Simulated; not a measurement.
# BH₇OSi₂: one molecule under many settings

Aim: run BH₇OSi₂ under a spread of inputs, and see what each costs and gives.

Computed with an electronic-structure code, Gaussian basis. Level: the settings change from run to run.

## (1) The molecule

The structure was relaxed beforehand with PBE0-D4 in a triple-zeta def2 set.

SMILES `B[SiH](O)[SiH3]`, 11 atoms, charge 0, spin multiplicity 1.

Atoms are counted from 1 here; the program's logs count them from 0.

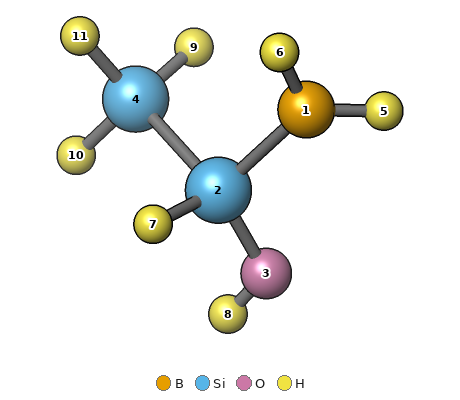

The geometry (boron amber, silicon blue, oxygen pink, hydrogen yellow); atoms are numbered from 1 in the order of the file.

## (2) r2SCAN/aug-cc-pVTZ

This run has finite nuclei.

File in.yaml:

```yaml
crystal:
  periodic: [false, false, false]
  atoms:
    - {symbol: B, position_ang: [-1.132795, 1.647121, 0.016260]}
    - {symbol: Si, position_ang: [0.473801, 0.542511, -0.352070]}
    - {symbol: O, position_ang: [0.707435, 0.288774, -1.974395]}
    - {symbol: Si, position_ang: [0.093418, -1.487607, 0.797550]}
    - {symbol: H, position_ang: [-1.966355, 1.893812, -0.803095]}
    - {symbol: H, position_ang: [-1.321827, 2.013219, 1.140270]}
    - {symbol: H, position_ang: [1.698997, 1.130688, 0.274231]}
    - {symbol: H, position_ang: [1.445921, -0.266136, -2.228796]}
    - {symbol: H, position_ang: [-1.229083, -2.078662, 0.456048]}
    - {symbol: H, position_ang: [1.146312, -2.476062, 0.426580]}
    - {symbol: H, position_ang: [0.149475, -1.264857, 2.267918]}
basis:
  gaussian: {orbitals: aug-cc-pVTZ, nuclear_model: gaussian}
hamiltonian: {xc: {name: r2SCAN}}
```

The run is started by

```
dft run in.yaml --threads 2 --pin off --events-out ev --progress --plain --max-ram 4352MiB
```

Log:

```text
Functional definition: r2SCAN
  name "r2SCAN"
  cite "Furness, Kaplan, Ning, Perdew & Sun, J. Phys. Chem. Lett. 11, 8208 (2020) doi:10.1021/acs.jpclett.0c02405"
  cite "Furness, Kaplan, Ning, Perdew & Sun, J. Phys. Chem. Lett. 11, 9248 (2020) doi:10.1021/acs.jpclett.0c03077"
  parent r2scan
  parameter k0 = 0.174
  parameter k1 = 0.065
  parameter a1 = 4.9479
  exchange = r2scan_x(k0 = k0, k1 = k1, a1 = a1)
  correlation = r2scan_c
1570 factors; their error is unknown
mean field evaluation 1: about -18584.4312 eV, gradient 6.1e1 eV
mean field evaluation 2: about -18562.5159 eV, gradient 1.2e2 eV
mean field evaluation 4: about -18591.1509 eV, gradient 5.6e0 eV
mean field evaluation 8: about -18591.2543 eV, gradient 1.4e-1 eV
mean field evaluation 16: about -18591.2234 eV, gradient 2.4e-4 eV
mean field -18591.22344604 eV, -683.2148600581 hartree, gradient 1.8e-5 eV, S^2 0.000000; 0 other end points of the search recorded, 0 dependent functions left out
reference -18591.22347101 eV, -683.2148609758 hartree; 24, 24 occupied and 329, 329 virtual orbitals, 1570 factors
Total energy: -18591.22347101 eV, -683.2148609758 hartree
```

It took 13 s on 2 threads of Arm Neoverse V2, shared host; peak memory 0.62 GiB.

## (3) SVWN5/def2-SVPD

Options: charge +1, multiplicity 2, a point charge of 1.00 e beside it.

Changes to in.yaml since step 2:

```diff
@@ -15,3 +15,6 @@
 basis:
-  gaussian: {orbitals: aug-cc-pVTZ, nuclear_model: gaussian}
-hamiltonian: {xc: {name: r2SCAN}}
+  gaussian: {orbitals: def2-SVPD, point_charges: [{charge: 1.00, position_ang: [4.872, -0.095, -0.364]}]}
+total_charge: 1
+magnetization: {spin_polarized: true, initial_magnetization: 1}
+hamiltonian: {xc: {name: SVWN5}}
+output: {forces: true}
```

Same command.

Log:

```text
Functional definition: SVWN5
  name "SVWN5"
  cite "Dirac, Proc. Camb. Phil. Soc. 26, 376 (1930) doi:10.1017/S0305004100016108"
  cite "Slater, Phys. Rev. 81, 385 (1951) doi:10.1103/PhysRev.81.385"
  cite "Vosko, Wilk & Nusair, Can. J. Phys. 58, 1200 (1980) doi:10.1139/p80-159"
  exchange = slater_x
  correlation = vwn5_c
1248 factors; their error is unknown
mean field evaluation 1: about -18472.4276 eV, gradient 5.9e1 eV
mean field evaluation 2: about -18320.7679 eV, gradient 1.4e2 eV
mean field evaluation 4: about -18464.1257 eV, gradient 4.9e1 eV
mean field evaluation 8: about -18486.2195 eV, gradient 1.2e-1 eV
mean field evaluation 16: about -18483.1341 eV, gradient 9.9e0 eV
mean field evaluation 32: about -18485.4211 eV, gradient 4.0e-1 eV
mean field -18486.21979552 eV, -679.3560470757 hartree, gradient 8.9e-6 eV, S^2 0.751595; 6 other end points of the search recorded, 0 dependent functions left out
the calculation of the forces begins
reference -18486.21984384 eV, -679.3560488513 hartree; 24, 23 occupied and 123, 124 virtual orbitals, 1248 factors
Total energy: -18486.21984384 eV, -679.3560488513 hartree
Atom 0 at    -1.132795     1.647121     0.016260 Å, force    -1.100140     0.081299     0.622302 eV/Å
Atom 1 at     0.473801     0.542511    -0.352070 Å, force     0.416225     0.868941    -0.841247 eV/Å
Atom 2 at     0.707435     0.288774    -1.974395 Å, force    -0.779460    -0.055990     0.932177 eV/Å
Atom 3 at     0.093418    -1.487607     0.797550 Å, force    -1.034940    -1.532370     0.859116 eV/Å
Atom 4 at    -1.966355     1.893812    -0.803095 Å, force     0.020266    -0.046808    -0.819467 eV/Å
Atom 5 at    -1.321827     2.013219     1.140270 Å, force     0.393967     0.046746     0.536596 eV/Å
Atom 6 at     1.698997     1.130688     0.274231 Å, force     0.403786    -0.066297     0.132412 eV/Å
Atom 7 at     1.445921    -0.266136    -2.228796 Å, force     0.793077    -0.375876    -0.878424 eV/Å
Atom 8 at    -1.229083    -2.078662     0.456048 Å, force    -0.256639     0.212830    -0.333793 eV/Å
Atom 9 at     1.146312    -2.476062     0.426580 Å, force     0.529160     0.206429    -0.478180 eV/Å
Atom 10 at     0.149475    -1.264857     2.267918 Å, force     0.155481     0.618033     0.221077 eV/Å
Dipole moment:    -0.346336    -0.022337     0.268376 e Å
```

It took 4.4 s on 2 threads of Arm Neoverse V2, shared host.

Largest force 2.039 eV/Å, ⟨S²⟩ 0.752.

## (4) wPBEh/aug-cc-pVTZ

Options: density fitting with def2-universal-jkfit, the search for lower states set to light.

Changes to in.yaml since step 3:

```diff
@@ -15,6 +15,5 @@
 basis:
-  gaussian: {orbitals: def2-SVPD, point_charges: [{charge: 1.00, position_ang: [4.872, -0.095, -0.364]}]}
-total_charge: 1
-magnetization: {spin_polarized: true, initial_magnetization: 1}
-hamiltonian: {xc: {name: SVWN5}}
+  gaussian: {orbitals: aug-cc-pVTZ, fitting: {mean_field: def2-universal-jkfit}}
+hamiltonian: {xc: {name: wPBEh}}
+scf: {lower_state_search: light}
 output: {forces: true}
```

Launched as before.

Log:

```text
Functional definition: wPBEh
  name "wPBEh"
  cite "Heyd, Scuseria & Ernzerhof, J. Chem. Phys. 118, 8207 (2003) doi:10.1063/1.1564060"
  cite "Krukau, Vydrov, Izmaylov & Scuseria, J. Chem. Phys. 125, 224106 (2006) doi:10.1063/1.2404663"
  cite "Heyd & Scuseria, J. Chem. Phys. 120, 7274 (2004) doi:10.1063/1.1668634"
  cite "Ernzerhof & Perdew, J. Chem. Phys. 109, 3313 (1998) doi:10.1063/1.476928"
  cite "Perdew, Burke & Ernzerhof, Phys. Rev. Lett. 77, 3865 (1996) doi:10.1103/PhysRevLett.77.3865"
  parent pbe
  parameter a = 0.25
  parameter omega = 0.11/bohr
  exchange = wpbe_x - a*pbe_x_sr(omega) + a*exact_x_sr(omega)
  correlation = pbe_c
534 factors; integrals over basis functions are off by at most 1.1e0 eV
534 factors; integrals over basis functions are off by at most 1.3e-6 eV
mean field evaluation 1: about -18579.4233 eV, gradient 5.7e1 eV
mean field evaluation 2: about -18566.6155 eV, gradient 9.9e1 eV
mean field evaluation 4: about -18585.3066 eV, gradient 3.7e0 eV
mean field evaluation 8: about -18585.3483 eV, gradient 5.1e-2 eV
mean field -18585.34832953 eV, -682.9989535086 hartree, gradient 4.3e-5 eV, S^2 0.000000; 0 other end points of the search recorded, 0 dependent functions left out
the calculation of the forces begins
reference -18585.34840151 eV, -682.9989561540 hartree; 24, 24 occupied and 329, 329 virtual orbitals, 534 factors
Total energy: -18585.34840151 eV, -682.9989561540 hartree
Atom 0 at    -1.132795     1.647121     0.016260 Å, force    -0.068785     0.055063     0.016416 eV/Å
Atom 1 at     0.473801     0.542511    -0.352070 Å, force    -0.046752     0.068212     0.245292 eV/Å
Atom 2 at     0.707435     0.288774    -1.974395 Å, force     0.116724    -0.091868    -0.296669 eV/Å
Atom 3 at     0.093418    -1.487607     0.797550 Å, force    -0.002036    -0.032787     0.014638 eV/Å
Atom 4 at    -1.966355     1.893812    -0.803095 Å, force     0.020469    -0.005853     0.020506 eV/Å
Atom 5 at    -1.321827     2.013219     1.140270 Å, force     0.004899    -0.010210    -0.031503 eV/Å
Atom 6 at     1.698997     1.130688     0.274231 Å, force     0.037586     0.017689     0.011888 eV/Å
Atom 7 at     1.445921    -0.266136    -2.228796 Å, force    -0.056117     0.041416    -0.005856 eV/Å
Atom 8 at    -1.229083    -2.078662     0.456048 Å, force    -0.032609    -0.017297    -0.005616 eV/Å
Atom 9 at     1.146312    -2.476062     0.426580 Å, force     0.025095    -0.026680    -0.006628 eV/Å
Atom 10 at     0.149475    -1.264857     2.267918 Å, force     0.001526     0.002313     0.037533 eV/Å
Dipole moment:     0.189710    -0.079980     0.017172 e Å
```

Wall time 10 s (2 threads of Arm Neoverse V2, shared host); peak memory 1.1 GiB.

Largest force 0.332 eV/Å, dipole 0.99 D.

## (5) SVWN5/def2-TZVPP

This run has a grid of angular degree 23, the search for lower states set to light.

Changes to in.yaml since step 4:

```diff
@@ -15,4 +15,4 @@
 basis:
-  gaussian: {orbitals: aug-cc-pVTZ, fitting: {mean_field: def2-universal-jkfit}}
-hamiltonian: {xc: {name: wPBEh}}
+  gaussian: {orbitals: def2-TZVPP, final_grid: {core_spheres: 8, valence_spheres: 7, degree: 23}}
+hamiltonian: {xc: {name: SVWN5}}
 scf: {lower_state_search: light}
```

Same command.

Log:

```text
Functional definition: SVWN5
  name "SVWN5"
  cite "Dirac, Proc. Camb. Phil. Soc. 26, 376 (1930) doi:10.1017/S0305004100016108"
  cite "Slater, Phys. Rev. 81, 385 (1951) doi:10.1103/PhysRev.81.385"
  cite "Vosko, Wilk & Nusair, Can. J. Phys. 58, 1200 (1980) doi:10.1139/p80-159"
  exchange = slater_x
  correlation = vwn5_c
1309 factors; their error is unknown
mean field evaluation 1: about -18499.1921 eV, gradient 6.5e1 eV
mean field evaluation 2: about -18460.7576 eV, gradient 1.5e2 eV
mean field evaluation 4: about -18507.0148 eV, gradient 9.6e0 eV
mean field evaluation 8: about -18507.3031 eV, gradient 2.8e-1 eV
mean field evaluation 16: about -18507.2652 eV, gradient 1.9e-4 eV
mean field -18507.26523494 eV, -680.1294527092 hartree, gradient 1.7e-5 eV, S^2 0.000000; 0 other end points of the search recorded, 0 dependent functions left out
the calculation of the forces begins
reference -18507.26528606 eV, -680.1294545876 hartree; 24, 24 occupied and 220, 220 virtual orbitals, 1309 factors
Total energy: -18507.26528606 eV, -680.1294545876 hartree
Atom 0 at    -1.132795     1.647121     0.016260 Å, force     0.438655    -0.337703    -0.065643 eV/Å
Atom 1 at     0.473801     0.542511    -0.352070 Å, force    -0.439787     0.112346    -0.113402 eV/Å
Atom 2 at     0.707435     0.288774    -1.974395 Å, force    -0.428142     0.299026     0.289815 eV/Å
Atom 3 at     0.093418    -1.487607     0.797550 Å, force    -0.015287     0.259062    -0.106809 eV/Å
Atom 4 at    -1.966355     1.893812    -0.803095 Å, force    -0.120338     0.025631    -0.146565 eV/Å
Atom 5 at    -1.321827     2.013219     1.140270 Å, force    -0.009697     0.040435     0.182617 eV/Å
Atom 6 at     1.698997     1.130688     0.274231 Å, force     0.131829     0.029969     0.096190 eV/Å
Atom 7 at     1.445921    -0.266136    -2.228796 Å, force     0.435478    -0.331797    -0.182853 eV/Å
Atom 8 at    -1.229083    -2.078662     0.456048 Å, force    -0.109826    -0.050769    -0.035772 eV/Å
Atom 9 at     1.146312    -2.476062     0.426580 Å, force     0.104900    -0.072684    -0.049358 eV/Å
Atom 10 at     0.149475    -1.264857     2.267918 Å, force     0.012215     0.026485     0.131780 eV/Å
Dipole moment:     0.220235    -0.123033     0.003314 e Å
```

Run time: 1.8 s. Hardware: 2 threads of Arm Neoverse V2, shared host.

Largest force 0.597 eV/Å, dipole 1.21 D.

## (6) B97M-V/STO-3G

Set apart from the defaults: unrestricted orbitals, atoms shaken by 0.15 Å, relativity set to none, the search for lower states set to light.

File in.yaml:

```yaml
crystal:
  periodic: [false, false, false]
  atoms:
    - {symbol: B, position_ang: [-1.203440, 1.690317, 0.009252]}
    - {symbol: Si, position_ang: [0.557983, 0.635067, -0.428279]}
    - {symbol: O, position_ang: [0.667099, 0.093948, -1.970557]}
    - {symbol: Si, position_ang: [0.218207, -1.636401, 0.795295]}
    - {symbol: H, position_ang: [-1.869536, 1.728146, -0.891210]}
    - {symbol: H, position_ang: [-1.480768, 2.096269, 1.134972]}
    - {symbol: H, position_ang: [1.804401, 1.214701, 0.244583]}
    - {symbol: H, position_ang: [1.335112, -0.558020, -2.090808]}
    - {symbol: H, position_ang: [-1.140836, -1.971536, 0.408651]}
    - {symbol: H, position_ang: [1.025927, -2.414875, 0.548439]}
    - {symbol: H, position_ang: [0.161492, -1.365583, 2.050594]}
basis:
  gaussian: {orbitals: STO-3G}
magnetization: {spin_polarized: true, initial_magnetization: 0}
hamiltonian: {xc: {name: B97M-V}, pseudopotentials: {relativity: none}}
scf: {lower_state_search: light}
```

Launched as before.

Log:

```text
Functional definition: B97M-V
  name "B97M-V"
  cite "Mardirossian & Head-Gordon, J. Chem. Phys. 142, 074111 (2015) doi:10.1063/1.4907719"
  cite "Becke, J. Chem. Phys. 107, 8554 (1997) doi:10.1063/1.475007"
  cite "Vydrov & Van Voorhis, J. Chem. Phys. 133, 244103 (2010) doi:10.1063/1.3521275"
  # Of w^i u^j: cxij and so on, Table III.
  parameter cx00 = 1.000
  parameter cx01 = 1.308
  parameter cx02 = 1.901
  parameter cx10 = 0.416
  parameter cx11 = 3.070
  parameter css00 = 1.000
  parameter css02 = -1.855
  parameter css10 = -5.668
  parameter css32 = -20.497
  parameter css42 = -20.364
  parameter cos00 = 1.000
  parameter cos01 = 1.573
  parameter cos03 = -6.298
  parameter cos10 = 2.535
  parameter cos32 = -6.427
  parameter b = 6.0
  parameter c = 0.01
  gx(w, u) = cx00 + cx01*u + cx02*u^2 + (cx10 + cx11*u)*w
  gss(w, u) = css00 + css02*u^2 + css10*w + (css32*w^3 + css42*w^4)*u^2
  gos(w, u) = cos00 + cos01*u + cos03*u^3 + cos10*w + cos32*w^3*u^2
  exchange = spin_sum(e_x_unif_s*gx(b97_w, b97_u_x))
  correlation = spin_sum(e_c_pw_mod_same_spin*gss(b97_w, b97_u_same))
      + integral(e_c_pw_mod_opposite_spin*gos(b97_w_opposite, b97_u_opposite)) + vv10(b, c)
420 factors; integrals over basis functions are off by at most 5.0e-5 eV
mean field evaluation 1: about -18365.7778 eV, gradient 1.6e1 eV
mean field evaluation 2: about -18361.7273 eV, gradient 3.1e1 eV
mean field evaluation 4: about -18367.4622 eV, gradient 1.3e0 eV
mean field evaluation 8: about -18367.4039 eV, gradient 2.4e-2 eV
mean field -18367.40394116 eV, -674.9896449642 hartree, gradient 5.1e-5 eV, S^2 0.000000; 0 other end points of the search recorded, 0 dependent functions left out
reference -18367.40398089 eV, -674.9896464241 hartree; 24, 24 occupied and 11, 11 virtual orbitals, 420 factors
Total energy: -18367.40398089 eV, -674.9896464241 hartree
```

Wall time 4.4 s (2 threads of Arm Neoverse V2, shared host).

⟨S²⟩ 0.000.

## (7) wB97X-V/cc-pVDZ

Options: atoms shaken by 0.15 Å, finite nuclei.

File in.yaml:

```yaml
crystal:
  periodic: [false, false, false]
  atoms:
    - {symbol: B, position_ang: [-0.960213, 1.528267, 0.100813]}
    - {symbol: Si, position_ang: [0.546760, 0.498925, -0.406488]}
    - {symbol: O, position_ang: [0.678465, 0.350447, -1.700740]}
    - {symbol: Si, position_ang: [0.120406, -1.712294, 0.655164]}
    - {symbol: H, position_ang: [-1.823705, 2.032640, -0.930760]}
    - {symbol: H, position_ang: [-1.510897, 1.991146, 1.211902]}
    - {symbol: H, position_ang: [1.797528, 0.693456, 0.115363]}
    - {symbol: H, position_ang: [1.488192, -0.177186, -2.432892]}
    - {symbol: H, position_ang: [-1.276570, -2.175735, 0.490699]}
    - {symbol: H, position_ang: [1.233185, -2.445527, 0.436733]}
    - {symbol: H, position_ang: [-0.032946, -1.359031, 2.403788]}
basis:
  gaussian: {orbitals: cc-pVDZ, nuclear_model: gaussian}
hamiltonian: {xc: {name: wB97X-V}}
output: {forces: true}
```

The command is unchanged.

Log:

```text
Functional definition: wB97X-V
  name "wB97X-V"
  cite "Mardirossian & Head-Gordon, Phys. Chem. Chem. Phys. 16, 9904 (2014) doi:10.1039/C3CP54374A"
  cite "Becke, J. Chem. Phys. 107, 8554 (1997) doi:10.1063/1.475007"
  cite "Vydrov & Van Voorhis, J. Chem. Phys. 133, 244103 (2010) doi:10.1063/1.3521275"
  parameter omega = 0.3/bohr
  parameter cx = 0.167
  parameter cx1 = 0.603
  parameter cx2 = 1.194
  parameter css0 = 0.556
  parameter css1 = -0.257
  parameter cos0 = 1.219
  parameter cos1 = -1.850
  parameter b = 6.0
  parameter c = 0.01
  exchange = spin_sum(e_x_unif_sr(omega)*poly(b97_u_x, 1 - cx, cx1, cx2)) + cx*exact_x_sr(omega) + exact_x_lr(omega)
  correlation = spin_sum(e_c_pw_same_spin*poly(b97_u_same, css0, css1))
      + integral(e_c_pw_opposite_spin*poly(b97_u_opposite, cos0, cos1)) + vv10(b, c)
931 factors; integrals over basis functions are off by at most 1.2e-3 eV
336 factors; integrals over basis functions are off by at most 1.3e-5 eV
mean field evaluation 1: about -18577.0685 eV, gradient 4.8e1 eV
mean field evaluation 2: about -18576.6121 eV, gradient 5.3e1 eV
mean field evaluation 4: about -18581.3279 eV, gradient 6.0e-1 eV
mean field evaluation 8: about -18581.4344 eV, gradient 6.3e-2 eV
mean field evaluation 16: about -18581.4344 eV, gradient 1.8e-4 eV
mean field -18581.43444976 eV, -682.8551210799 hartree, gradient 5.2e-5 eV, S^2 0.000000; 0 other end points of the search recorded, 0 dependent functions left out
the calculation of the forces begins
reference -18581.43444766 eV, -682.8551210028 hartree; 24, 24 occupied and 75, 75 virtual orbitals, 931 factors
Total energy: -18581.43444766 eV, -682.8551210028 hartree
Atom 0 at    -0.960213     1.528267     0.100813 Å, force    -4.470450     3.581899     0.154668 eV/Å
Atom 1 at     0.546760     0.498925    -0.406488 Å, force    -4.024899     0.510735    28.114719 eV/Å
Atom 2 at     0.678465     0.350447    -1.700740 Å, force     7.084575    -5.978338   -34.581003 eV/Å
Atom 3 at     0.120406    -1.712294     0.655164 Å, force    -3.228004     4.391861     3.764877 eV/Å
Atom 4 at    -1.823705     2.032640    -0.930760 Å, force     1.881124    -1.356549     1.893464 eV/Å
Atom 5 at    -1.510897     1.991146     1.211902 Å, force     1.271998    -1.079940    -1.464015 eV/Å
Atom 6 at     1.797528     0.693456     0.115363 Å, force     2.742228     0.929267     1.957377 eV/Å
Atom 7 at     1.488192    -0.177186    -2.432892 Å, force    -4.367235     2.833309     3.889815 eV/Å
Atom 8 at    -1.276570    -2.175735     0.490699 Å, force    -0.022309    -0.740859    -0.499707 eV/Å
Atom 9 at     1.233185    -2.445527     0.436733 Å, force     2.563312    -2.484161    -0.626973 eV/Å
Atom 10 at    -0.032946    -1.359031     2.403788 Å, force     0.569659    -0.607223    -2.603221 eV/Å
Dipole moment:     0.496621    -0.113042    -0.703117 e Å
```

Wall time 8.5 s (2 threads of Arm Neoverse V2, shared host).

Largest force 35.802 eV/Å, dipole 4.17 D.

## (8) revPBE/STO-3G

Set apart from the defaults: coordinates scaled by 1.12, D4 dispersion.

File in.yaml:

```yaml
crystal:
  periodic: [false, false, false]
  atoms:
    - {symbol: B, position_ang: [-1.268730, 1.844775, 0.018211]}
    - {symbol: Si, position_ang: [0.530657, 0.607612, -0.394318]}
    - {symbol: O, position_ang: [0.792327, 0.323427, -2.211322]}
    - {symbol: Si, position_ang: [0.104628, -1.666120, 0.893256]}
    - {symbol: H, position_ang: [-2.202317, 2.121069, -0.899466]}
    - {symbol: H, position_ang: [-1.480446, 2.254805, 1.277103]}
    - {symbol: H, position_ang: [1.902877, 1.266370, 0.307138]}
    - {symbol: H, position_ang: [1.619431, -0.298073, -2.496252]}
    - {symbol: H, position_ang: [-1.376573, -2.328101, 0.510773]}
    - {symbol: H, position_ang: [1.283870, -2.773189, 0.477770]}
    - {symbol: H, position_ang: [0.167412, -1.416639, 2.540068]}
basis:
  gaussian: {orbitals: STO-3G}
hamiltonian: {xc: {name: revPBE}, dispersion: d4}
output: {forces: true}
```

The command is unchanged.

Log:

```text
Functional definition: revPBE
  name "revPBE"
  cite "Zhang & Yang, Phys. Rev. Lett. 80, 890 (1998) doi:10.1103/PhysRevLett.80.890"
  cite "Perdew, Burke & Ernzerhof, Phys. Rev. Lett. 77, 3865 (1996) doi:10.1103/PhysRevLett.77.3865"
  parameter kappa = 1.245
  parameter beta = 0.06672455060314922
  exchange = pbe_x(kappa = kappa, mu = beta*pi^2/3)
  correlation = pbe_c(beta = beta)
416 factors; integrals over basis functions are off by at most 5.6e-5 eV
mean field evaluation 1: about -18361.1432 eV, gradient 3.1e1 eV
mean field evaluation 2: about -18278.8747 eV, gradient 1.3e2 eV
mean field evaluation 4: about -18364.6133 eV, gradient 3.4e0 eV
mean field evaluation 8: about -18364.5607 eV, gradient 1.1e-1 eV
mean field -18364.56079785 eV, -674.8851613745 hartree, gradient 8.5e-5 eV, S^2 0.000000; 0 other end points of the search recorded, 0 dependent functions left out
the calculation of the forces begins
reference -18364.56083026 eV, -674.8851625656 hartree; 24, 24 occupied and 11, 11 virtual orbitals, 416 factors
Total energy: -18365.19355109 eV, -674.9084146272 hartree
Atom 0 at    -1.268730     1.844775     0.018211 Å, force    -0.065827    -0.087626    -0.004775 eV/Å
Atom 1 at     0.530657     0.607612    -0.394318 Å, force     0.588171    -0.791013     0.801928 eV/Å
Atom 2 at     0.792327     0.323427    -2.211322 Å, force    -0.530405     0.422586     0.941265 eV/Å
Atom 3 at     0.104628    -1.666120     0.893256 Å, force     0.100655    -0.220219     0.056326 eV/Å
Atom 4 at    -2.202317     2.121069    -0.899466 Å, force     2.114466    -0.649066     2.040457 eV/Å
Atom 5 at    -1.480446     2.254805     1.277103 Å, force     0.510717    -0.930452    -2.841836 eV/Å
Atom 6 at     1.902877     1.266370     0.307138 Å, force    -2.408931    -1.102713    -1.242471 eV/Å
Atom 7 at     1.619431    -0.298073    -2.496252 Å, force    -0.709002     0.673038     1.704591 eV/Å
Atom 8 at    -1.376573    -2.328101     0.510773 Å, force     2.842169     1.218102     0.791842 eV/Å
Atom 9 at     1.283870    -2.773189     0.477770 Å, force    -2.299917     2.047434     0.873532 eV/Å
Atom 10 at     0.167412    -1.416639     2.540068 Å, force    -0.142095    -0.580071    -3.120859 eV/Å
Dipole moment:     0.163000    -0.001643    -0.025402 e Å
```

Run time: 0.75 s. Hardware: 2 threads of Arm Neoverse V2, shared host.

Largest force 3.201 eV/Å, dipole 0.79 D.

[end of part 1 of 2]
